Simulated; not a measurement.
## Phonon calculation of LuTlS₂

- system: LuTlS₂ (4 atoms in the cell)
- method: DFT, r2SCAN, PAW with the program's default frozen-core files, scalar-relativistic; harmonic phonons by finite displacements, no spin polarisation

The structure derives from a Materials Project entry. It belongs to a series of runs on one base structure; here: zone-centre phonons by PAW under 15 GPa.

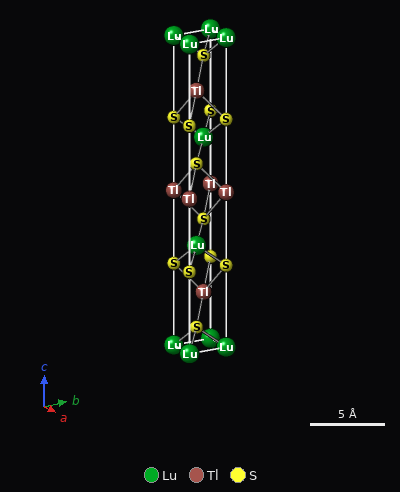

Figure 1. The structure (ball-and-stick view of the cell 3 times as large as that of the calculation, set on its symmetry axes, seen slightly off an axis).

**Input**
```yaml
crystal:
  lattice:
    - [1.82849181379, 1.0556802409, 7.1375676481]
    - [-1.82849181379, 1.0556802409, 7.1375676481]
    - [0.0, -2.11136048181, 7.1375676481]
  atoms:
    - { symbol: Lu, position: [0.0, 0.0, 0.0] }
    - { symbol: Tl, position: [0.5, 0.5, 0.5] }
    - { symbol: S, position: [0.735913041491, 0.735913041491, 0.735913041491] }
    - { symbol: S, position: [0.264086958509, 0.264086958509, 0.264086958509] }
kpoints:
  mp_grid: { grid: [6, 6, 6] }
scf:
  occupations: { method: fixed }
hamiltonian:
  xc: r2scan
  pseudopotentials: { kind: paw }
phonons:
  supercell: [1, 1, 1]
```

Run on 1 thread of Intel Xeon (Sapphire Rapids), 64 GiB of memory available, shared host.

Command:
```bash
dft run input.yaml --threads 1 --pin off --max-ram 3072MiB --backend cpu --events-out ev --progress --plain --runs-dir out
```

**The program's output**
```
Engine: dft, x86_64-unknown-linux-gnu
Pseudopotentials: kind: paw
Pseudopotential: Lu, paw, valence charge 25, recommended cutoff 500 eV (meta_gga), Lu.paw
Pseudopotential: Tl, paw, valence charge 13, recommended cutoff 500 eV (meta_gga), Tl.paw
Pseudopotential: S, paw, valence charge 6, recommended cutoff 500 eV (meta_gga), S.paw
Functional definition: r2SCAN
  parameter k0 = 0.174
  parameter k1 = 0.065
  parameter a1 = 4.9479
  exchange = r2scan_x(k0 = k0, k1 = k1, a1 = a1)
  correlation = r2scan_c
Crystal: 4 atoms, lattice volume = 82.666 Å³
Basis set: ecut = 500 eV, 2103 PW (Γ), exchange–correlation on 300×300×300 points (125 copies of the dense FFT grid, shifted against one another)
Bands: 30, of which v1, the nominal top of the filled ones, is band 25 counted from 1 (24 counted from 0)
Symmetry: 12 space group operations
k-points: 32 of 216
Non-local potential: Lu, projectors of the file, l = 0: 3, l = 1: 2, l = 2: 2, l = 3: 3
Non-local potential: Tl, projectors of the file, l = 0: 2, l = 1: 2, l = 2: 2, l = 3: 1
Non-local potential: S, projectors of the file, l = 0: 2, l = 1: 2, l = 2: 2
PAW form: soft (Blöchl's): semilocal exchange-correlation on the pseudo side does not see the compensation charge
PAW frozen core: Lu, regenerated for the run's functional (the file was generated under x = pbe(κ = 0.804, μ = 0.2195149727645171), c = pbe(β = 0.06672455060314922))
PAW frozen core: Tl, regenerated for the run's functional (the file was generated under x = pbe(κ = 0.804, μ = 0.2195149727645171), c = pbe(β = 0.06672455060314922))
PAW frozen core: S, regenerated for the run's functional (the file was generated under x = pbe(κ = 0.804, μ = 0.2195149727645171), c = pbe(β = 0.06672455060314922))
PAW one-centre angular grid: Lu, 974 points (default); XC on 160 Gauss nodes
PAW one-centre angular grid: Tl, 590 points (default); XC on 160 Gauss nodes
PAW one-centre angular grid: S, 302 points (default); XC on 160 Gauss nodes
Initial density: superposition of atomic densities (neutral atoms: chi_scale 0, normalization atom), corrected by the library's trained network
Initial wavefunctions: pseudopotential atomic-orbital guess
Functional: x = r2scan, c = r2scan; τ floored in thin density (d = 2e-4 eV/Å³)
SCF iter   1: F=—  HF=-28019.930924 eV  |F-HF|=—  |Δ(HF+E_count)|=         —  Δρ=8.21e-3  dr2=4.07e-2  dr2_τ=4.89e-2  ethr=1.77e-3  ⟨swp⟩=4.8  Hψ=3445  notcnv=0  defer=86
preconditioner: auto → Resta (q_TF=auto, 2.509 Å⁻¹)  ε∞=5.6  [insulator: Δε(μ)=0.818 eV  Ē_g=13.215 eV  n_scr=28 (ndim 8)  ℏωp=28.3 eV  f_vac=0.001  ε∞_Penn≈5.6]
SCF iter   2: F=—  HF=-28019.979262 eV  |F-HF|=—  |Δ(HF+E_count)|=   4.83e-2  Δρ=5.32e-3  dr2=1.72e-2  dr2_τ=3.18e-3  ethr=8.14e-5  ⟨swp⟩=3.1  Hψ=2189  notcnv=0  defer=95
SCF iter   3: F=—  HF=-28019.968924 eV  |F-HF|=—  |Δ(HF+E_count)|=   1.03e-2  Δρ=2.96e-3  dr2=5.26e-3  dr2_τ=2.15e-4  ethr=3.44e-5  ⟨swp⟩=3.0  Hψ=1855  notcnv=0  defer=96
SCF iter   4: F=—  HF=-28019.968611 eV  |F-HF|=—  |Δ(HF+E_count)|=   3.13e-4  Δρ=6.81e-4  dr2=2.70e-4  dr2_τ=5.59e-5  ethr=1.05e-5  ⟨swp⟩=2.0  Hψ=1906  notcnv=0  defer=96
SCF iter   5: F=—  HF=-28019.968665 eV  |F-HF|=—  |Δ(HF+E_count)|=   5.49e-5  Δρ=2.25e-4  dr2=3.79e-5  dr2_τ=1.74e-6  ethr=5.40e-7  ⟨swp⟩=2.3  Hψ=1723  notcnv=0  defer=91
SCF iter   6: F=—  HF=-28019.968673 eV  |F-HF|=—  |Δ(HF+E_count)|=   8.01e-6  Δρ=4.19e-5  dr2=1.96e-6  dr2_τ=8.71e-8  ethr=7.57e-8  ⟨swp⟩=2.0  Hψ=1373  notcnv=0  defer=35
SCF iter   7: F=—  HF=-28019.968752 eV  |F-HF|=—  |Δ(HF+E_count)|=   7.83e-5  Δρ=9.25e-6  dr2=7.94e-8  dr2_τ=5.37e-9  ethr=3.92e-9  ⟨swp⟩=2.0  Hψ=1564  notcnv=0  defer=33
SCF iter   8: F=—  HF=-28019.968752 eV  |F-HF|=—  |Δ(HF+E_count)|=   3.80e-8  Δρ=2.55e-6  dr2=5.84e-9  dr2_τ=1.95e-10  ethr=1.59e-10  ⟨swp⟩=2.0  Hψ=1728  notcnv=0  defer=33
SCF iter   9: F=—  HF=-28019.968752 eV  |F-HF|=—  |Δ(HF+E_count)|=  8.59e-10  Δρ=3.61e-7  dr2=1.40e-10  dr2_τ=1.76e-11  ethr=1.17e-11  ⟨swp⟩=2.0  Hψ=1728  notcnv=0  defer=33
SCF iter  10: F=—  HF=-28019.968752 eV  |F-HF|=—  |Δ(HF+E_count)|=  1.13e-10  Δρ=1.23e-7  dr2=1.25e-11  dr2_τ=1.48e-12  ethr=1.00e-12  ⟨swp⟩=11.6  Hψ=6085  notcnv=0
SCF iter  11: F=-28019.968752 eV  HF=-28019.968752 eV  |F-HF|=7.28e-12  |Δ(HF+E_count)|=  3.64e-12  Δρ=3.86e-8  dr2=1.32e-12  dr2_τ=1.55e-13  ethr=1.00e-12  ⟨swp⟩=4.8  Hψ=3647  notcnv=0
SCF 1 converged in 11 iterations: F = -28019.968752 eV  dr2 = 1.32e-12
  greatest PAW one-centre occupation: 0.996 electrons in one spin orbital (limit 2), on the Lu atom at site 0 (counted from 0), in its partial waves of l = 0
Initial density: handed on by an earlier stage of this run
Initial wavefunctions: those handed on with the density
iter 1 solved again at ethr=1.00e-12 eV; its pass at ethr=3.10e-3 eV (dr2=4.09e-12 eV) is discarded
SCF iter   1: F=—  HF=-28019.968752 eV  |F-HF|=—  |Δ(HF+E_count)|=         —  Δρ=3.85e-8  dr2=1.31e-12  dr2_τ=1.54e-13  ethr=1.00e-12  ⟨swp⟩=2.0  Hψ=3996  notcnv=0
preconditioner: auto → Resta (q_TF=auto, 2.509 Å⁻¹)  ε∞=5.7  [insulator: Δε(μ)=0.858 eV  Ē_g=13.033 eV  n_scr=28 (ndim 8)  ℏωp=28.3 eV  f_vac=0.002  ε∞_Penn≈5.7]
SCF iter   2: F=-28019.968752 eV  HF=-28019.968752 eV  |F-HF|=7.28e-12  |Δ(HF+E_count)|=  3.64e-12  Δρ=2.19e-8  dr2=4.70e-13  dr2_τ=1.57e-14  ethr=1.00e-12  ⟨swp⟩=4.0  Hψ=3398  notcnv=0
SCF 2 converged in 2 iterations: F = -28019.968752 eV  dr2 = 4.70e-13
Symmetry: 2 space group operations
k-points: 68 of 216 (time reversal used)
iter 1 solved again at ethr=1.85e-8 eV; its pass at ethr=3.10e-3 eV (dr2=9.24e-6 eV) is discarded
SCF iter   1: F=—  HF=-28019.968642 eV  |F-HF|=—  |Δ(HF+E_count)|=         —  Δρ=9.22e-5  dr2=7.01e-6  dr2_τ=6.19e-7  ethr=1.85e-8  ⟨swp⟩=3.0  Hψ=10249  notcnv=0  defer=202
preconditioner: auto → Resta (q_TF=auto, 2.509 Å⁻¹)  ε∞=5.7  [insulator: Δε(μ)=0.858 eV  Ē_g=13.035 eV  n_scr=28 (ndim 8)  ℏωp=28.3 eV  f_vac=0.002  ε∞_Penn≈5.7]
SCF iter   2: F=—  HF=-28019.968642 eV  |F-HF|=—  |Δ(HF+E_count)|=   8.08e-7  Δρ=4.86e-5  dr2=1.87e-6  dr2_τ=6.02e-8  ethr=1.40e-8  ⟨swp⟩=2.1  Hψ=2661  notcnv=0  defer=95
SCF iter   3: F=—  HF=-28019.968717 eV  |F-HF|=—  |Δ(HF+E_count)|=   7.49e-5  Δρ=8.37e-6  dr2=4.80e-8  dr2_τ=1.50e-9  ethr=3.75e-9  ⟨swp⟩=2.0  Hψ=3400  notcnv=0  defer=71
SCF iter   4: F=—  HF=-28019.968717 eV  |F-HF|=—  |Δ(HF+E_count)|=   4.16e-8  Δρ=2.91e-6  dr2=5.30e-9  dr2_τ=5.81e-10  ethr=9.59e-11  ⟨swp⟩=2.0  Hψ=3665  notcnv=0  defer=71
SCF iter   5: F=—  HF=-28019.968717 eV  |F-HF|=—  |Δ(HF+E_count)|=  3.17e-10  Δρ=2.12e-6  dr2=2.67e-9  dr2_τ=3.10e-10  ethr=1.06e-11  ⟨swp⟩=3.0  Hψ=4127  notcnv=0  defer=71
SCF iter   6: F=—  HF=-28019.968717 eV  |F-HF|=—  |Δ(HF+E_count)|=   2.83e-9  Δρ=8.17e-7  dr2=4.57e-10  dr2_τ=1.88e-11  ethr=5.33e-12  ⟨swp⟩=2.0  Hψ=3611  notcnv=0  defer=71
SCF iter   7: F=—  HF=-28019.968717 eV  |F-HF|=—  |Δ(HF+E_count)|=  2.47e-10  Δρ=2.19e-7  dr2=3.45e-11  dr2_τ=9.90e-13  ethr=1.00e-12  ⟨swp⟩=2.0  Hψ=3665  notcnv=0  defer=71
SCF iter   8: F=-28019.968717 eV  HF=-28019.968717 eV  |F-HF|=1.82e-11  |Δ(HF+E_count)|=  2.91e-11  Δρ=3.70e-8  dr2=1.22e-12  dr2_τ=5.34e-14  ethr=1.00e-12  ⟨swp⟩=6.5  Hψ=11052  notcnv=0
SCF 3 converged in 8 iterations: F = -28019.968717 eV  dr2 = 1.22e-12
iter 1 solved again at ethr=1.45e-7 eV; its pass at ethr=3.10e-3 eV (dr2=7.25e-5 eV) is discarded
SCF iter   1: F=—  HF=-28019.968661 eV  |F-HF|=—  |Δ(HF+E_count)|=         —  Δρ=3.43e-5  dr2=1.36e-6  dr2_τ=6.15e-8  ethr=1.45e-7  ⟨swp⟩=3.0  Hψ=8683  notcnv=0  defer=170
SCF iter   2: F=—  HF=-28019.968742 eV  |F-HF|=—  |Δ(HF+E_count)|=   8.08e-5  Δρ=2.13e-5  dr2=5.07e-7  dr2_τ=8.64e-9  ethr=2.73e-9  ⟨swp⟩=2.0  Hψ=3172  notcnv=0  defer=74
SCF iter   3: F=—  HF=-28019.968742 eV  |F-HF|=—  |Δ(HF+E_count)|=   1.50e-8  Δρ=4.83e-6  dr2=1.74e-8  dr2_τ=1.25e-9  ethr=1.01e-9  ⟨swp⟩=2.0  Hψ=3392  notcnv=0  defer=74
SCF iter   4: F=—  HF=-28019.968742 eV  |F-HF|=—  |Δ(HF+E_count)|=   1.01e-9  Δρ=1.53e-6  dr2=2.94e-9  dr2_τ=2.46e-10  ethr=3.49e-11  ⟨swp⟩=2.0  Hψ=3265  notcnv=0  defer=74
SCF iter   5: F=—  HF=-28019.968742 eV  |F-HF|=—  |Δ(HF+E_count)|=  6.33e-10  Δρ=5.07e-7  dr2=2.79e-10  dr2_τ=6.46e-12  ethr=5.89e-12  ⟨swp⟩=2.0  Hψ=3395  notcnv=0  defer=74
SCF iter   6: F=—  HF=-28019.968742 eV  |F-HF|=—  |Δ(HF+E_count)|=  2.44e-10  Δρ=4.26e-7  dr2=1.10e-10  dr2_τ=1.21e-11  ethr=1.00e-12  ⟨swp⟩=2.0  Hψ=3672  notcnv=0  defer=74
SCF iter   7: F=-28019.968742 eV  HF=-28019.968742 eV  |F-HF|=3.64e-12  |Δ(HF+E_count)|=  1.75e-10  Δρ=6.70e-8  dr2=3.10e-12  dr2_τ=4.04e-13  ethr=1.00e-12  ⟨swp⟩=5.8  Hψ=12748  notcnv=0
SCF 4 converged in 7 iterations: F = -28019.968742 eV  dr2 = 3.10e-12
iter 1 solved again at ethr=1.53e-8 eV; its pass at ethr=3.10e-3 eV (dr2=7.67e-6 eV) is discarded
SCF iter   1: F=—  HF=-28019.968648 eV  |F-HF|=—  |Δ(HF+E_count)|=         —  Δρ=6.79e-5  dr2=4.58e-6  dr2_τ=3.41e-7  ethr=1.53e-8  ⟨swp⟩=3.0  Hψ=8611  notcnv=0  defer=184
preconditioner: auto → Resta (q_TF=auto, 2.509 Å⁻¹)  ε∞=5.7  [insulator: Δε(μ)=0.861 eV  Ē_g=13.034 eV  n_scr=28 (ndim 8)  ℏωp=28.3 eV  f_vac=0.002  ε∞_Penn≈5.7]
SCF iter   2: F=—  HF=-28019.968727 eV  |F-HF|=—  |Δ(HF+E_count)|=   7.85e-5  Δρ=3.69e-5  dr2=1.27e-6  dr2_τ=2.96e-8  ethr=9.16e-9  ⟨swp⟩=2.1  Hψ=2489  notcnv=0  defer=68
SCF iter   3: F=—  HF=-28019.968727 eV  |F-HF|=—  |Δ(HF+E_count)|=   3.66e-8  Δρ=1.04e-5  dr2=6.04e-8  dr2_τ=5.86e-9  ethr=2.54e-9  ⟨swp⟩=2.0  Hψ=3400  notcnv=0  defer=68
SCF iter   4: F=—  HF=-28019.968727 eV  |F-HF|=—  |Δ(HF+E_count)|=   6.54e-8  Δρ=6.09e-6  dr2=2.45e-8  dr2_τ=1.06e-9  ethr=1.21e-10  ⟨swp⟩=2.8  Hψ=3817  notcnv=0  defer=68
SCF iter   5: F=—  HF=-28019.968727 eV  |F-HF|=—  |Δ(HF+E_count)|=   1.04e-8  Δρ=1.82e-6  dr2=2.53e-9  dr2_τ=2.28e-10  ethr=4.90e-11  ⟨swp⟩=2.0  Hψ=3521  notcnv=0  defer=68
SCF iter   6: F=—  HF=-28019.968727 eV  |F-HF|=—  |Δ(HF+E_count)|=   1.24e-9  Δρ=4.57e-7  dr2=1.61e-10  dr2_τ=8.18e-12  ethr=5.06e-12  ⟨swp⟩=2.0  Hψ=3456  notcnv=0  defer=68
SCF iter   7: F=—  HF=-28019.968727 eV  |F-HF|=—  |Δ(HF+E_count)|=  1.02e-10  Δρ=1.11e-7  dr2=1.20e-11  dr2_τ=2.98e-13  ethr=1.00e-12  ⟨swp⟩=1.0  Hψ=1997  notcnv=0  defer=68
SCF iter   8: F=-28019.968727 eV  HF=-28019.968727 eV  |F-HF|=0.00e0  |Δ(HF+E_count)|=    0.00e0  Δρ=2.81e-8  dr2=5.17e-13  dr2_τ=4.37e-14  ethr=1.00e-12  ⟨swp⟩=6.3  Hψ=10834  notcnv=0
SCF 5 converged in 8 iterations: F = -28019.968727 eV  dr2 = 5.17e-13
iter 1 solved again at ethr=1.00e-12 eV; its pass at ethr=3.10e-3 eV (dr2=4.22e-10 eV) is discarded
SCF iter   1: F=—  HF=-28019.968729 eV  |F-HF|=—  |Δ(HF+E_count)|=         —  Δρ=4.79e-7  dr2=1.52e-10  dr2_τ=2.57e-9  ethr=1.00e-12  ⟨swp⟩=3.1  Hψ=9452  notcnv=0  defer=68
preconditioner: auto → Resta (q_TF=auto, 2.509 Å⁻¹)  ε∞=5.7  [insulator: Δε(μ)=0.855 eV  Ē_g=13.033 eV  n_scr=28 (ndim 8)  ℏωp=28.3 eV  f_vac=0.002  ε∞_Penn≈5.7]
SCF iter   2: F=—  HF=-28019.968729 eV  |F-HF|=—  |Δ(HF+E_count)|=  4.33e-10  Δρ=2.75e-7  dr2=4.41e-11  dr2_τ=2.34e-12  ethr=1.00e-12  ⟨swp⟩=2.0  Hψ=3397  notcnv=0  defer=68
SCF iter   3: F=-28019.968729 eV  HF=-28019.968729 eV  |F-HF|=3.64e-12  |Δ(HF+E_count)|=  3.64e-12  Δρ=5.71e-8  dr2=2.53e-12  dr2_τ=2.07e-13  ethr=1.00e-12  ⟨swp⟩=5.6  Hψ=11181  notcnv=0
SCF 6 converged in 3 iterations: F = -28019.968729 eV  dr2 = 2.53e-12
SCF converged after 2 iterations
Free energy (F): -28019.968752 eV
Harris-Foulkes:  -28019.968752 eV  (|F-HF|=7.28e-12)
Internal energy: -28019.968752 eV  (E = F + TS)
E sigma→0 (E₀):  -28019.968752 eV
Fermi energy:    12.204509 eV
--- Per-component energies (eV) ---
  E_band       = 26.173244
  E_kinetic    = 980.387804
  E_local      = -9013.879483  (includes V_loc(G=0)·N_el)
  E_nonlocal   = 944.702116
  E_hartree    = 3825.739146
  E_xc         = -624.906656
  E_vxc        = -648.265296  (∫ρ·V_xc dr)
  E_paw        = -18792.840272  (= ΣΔE_a)
  E_vpaw       = 75.111678  (= ΣTr[D̂ρ^β])
  E_aug_tail   = 0.000032  (compensation charges beyond the density's cutoff)
  E_vtau       = 36.638080  (kinetic-family band-sum trace: ∫τ·v_τ [+ j·A + Jᵃ·Aᵃ] dr)
  E_ewald      = -5340.669190
  E_core_change = 1.497751  (= ΣΔE_core)
  E_smearing   = -0.000000  (= −TS)
  E_closure    = 0.000000  (closes the sum)
  Σ components = -28019.968752   (vs F -28019.968752, Δ=0.00e0)
--- Forces (eV/Å), atoms counted from 1 ---
  atom   1  Lu    -0.00000000    -0.00000000     0.00000000
  atom   2  Tl     0.00000000     0.00000000    -0.00000000
  atom   3  S     -0.00000000    -0.00000000     0.00061953
  atom   4  S     -0.00000000     0.00000000    -0.00061953
  max |Σ_I F_I| component: 3.47e-18 eV/Å
--- Band table (eV; the first three rows and the last of 32) ---
  k-point 0: bands = ["-45.5290", "-15.7372", "-15.5520", "-15.5520", "-2.8948", "-1.5508", "0.1126", "0.1126", "0.1369", "0.3570", "0.3570", "3.6543", "7.0510", "7.1827", "7.1827", "7.3050", "7.3356", "7.3356", "7.3679", "8.6422", "8.6422", "9.1294", "9.4966", "10.4899", "10.4899", "14.7971", "14.7971", "15.0997", "16.1857", "17.5301"]
  k-point 1: bands = ["-45.5263", "-15.7178", "-15.6324", "-15.5687", "-2.5787", "-1.6128", "0.0949", "0.1890", "0.2160", "0.3417", "0.3861", "4.0624", "7.0415", "7.1377", "7.1987", "7.3108", "7.3245", "7.3283", "7.3380", "7.7094", "8.6759", "8.6969", "9.7266", "10.1183", "10.4194", "14.2735", "15.3423", "15.4695", "16.0373", "16.9617"]
  k-point 2: bands = ["-45.5208", "-15.7896", "-15.6770", "-15.6019", "-1.9338", "-1.6449", "0.0414", "0.3025", "0.3112", "0.3565", "0.4916", "4.9478", "6.5655", "7.2243", "7.2256", "7.3009", "7.3076", "7.3273", "7.3301", "7.4111", "7.5476", "8.5619", "8.7800", "9.7846", "10.6472", "13.4723", "14.7687", "16.0632", "16.3584", "16.8646"]
  k-point 31: bands = ["-45.5290", "-15.7374", "-15.5520", "-15.5520", "-2.6521", "-1.9415", "0.1130", "0.1130", "0.1367", "0.3574", "0.3574", "4.6357", "6.2428", "7.1873", "7.1873", "7.2951", "7.3358", "7.3358", "7.3679", "7.3730", "8.5627", "8.5627", "10.6410", "10.6410", "12.2045", "14.7548", "14.7548", "14.8517", "15.8609", "16.8167"]
--- Phonons: 4 displaced members + reference (amplitude 0.0025 Å, Σ member SCF iterations 26) ---
  symmetry images taken by strict's conditions (phonons.symmetry_images: auto; settled by no image being taken that strict refuses)
  ASR residual: 8.283e-4 → 0.000e0 eV/Å²; symmetrization residual: 3.305e-4 eV/Å²
  largest component of a force at the reference: 6.2e-4 eV/Å
  ASR residual per site (eV/Å²): 1.96e-4 8.28e-4 7.30e-5 7.30e-5
  Γ frequencies (cm⁻¹): 0.00 0.00 0.00 65.22 65.22 121.27 229.60 229.60 265.83 265.83 270.24 338.06
  density of states and harmonic sums: on the 20×20×20 q-mesh, interpolated from the force constants of a 1×1×1 supercell (no non-analytic term)
  largest difference from the sums on the solved wave vectors: F 5.88e-1 eV, S 8.46e-4 and C_V 2.58e-4 eV/K
  zero-point energy: 0.127789 eV/cell   skipped modes (ω ≤ 0): 3   left out of the sums: 3.13e-5 of the cell's modes: C_V's classical limit lies that fraction below 3 k_B per atom; for a crystal, a wire or a layer, F and S can be off by more, and a phonons.interpolated_qmesh denser along its periods is the remedy for the sampling
```

**Results in brief**

```csv
quantity,value
outcome,converged
space group (tolerance 0.01 Å),R-3m (166)
electrons treated,50
free energy,−28019.9688 eV
Fermi energy,12.205 eV
gap on the k-point mesh,0.86 eV
largest force (length of the vector),0.001 eV/Å
wall time,2.5 min
peak memory,2.3 GiB
```

**Remarks**

Spin–orbit coupling is left out, which matters for Tl.
